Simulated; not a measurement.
# Counting the atoms in a cell of La₂Sb

La₂Sb in the tetragonal space group I4/mmm; a = 4.568 Å and c = 18.019 Å. This is the relaxed structure, by PBEsol.

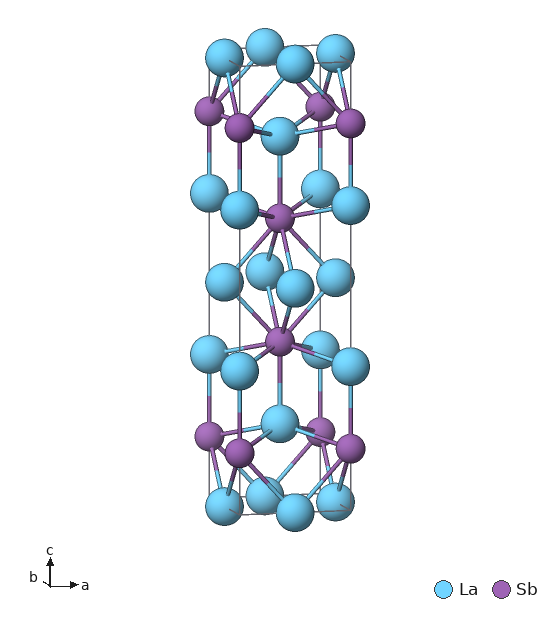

The picture shows more atoms than one cell owns: a corner is shared by eight cells, an edge by four and a face by two. That gives:

| element | place | drawn | share of each | atoms |
| --- | --- | --- | --- | --- |
| La | on an edge | 16 | 1/4 | 4 |
| La | on a face | 4 | 1/2 | 2 |
| La | inside | 2 | 1 | 2 |
| Sb | on an edge | 8 | 1/4 | 2 |
| Sb | inside | 2 | 1 | 2 |

So the cell holds 8 La and 4 Sb, which is four formula units of La₂Sb.

Its volume is 376.01 Å³ and the atoms in it weigh 1598.28 u, so the density is 1598.28 × 1.6605 / 376.01 = 7.06 g/cm³.

Measured cost: 96 s on 4 threads of Arm Neoverse V1, shared host (cell relaxation, PBEsol, La2Sb, 6 atoms, k-mesh 10×10×10, cutoff 420 eV).
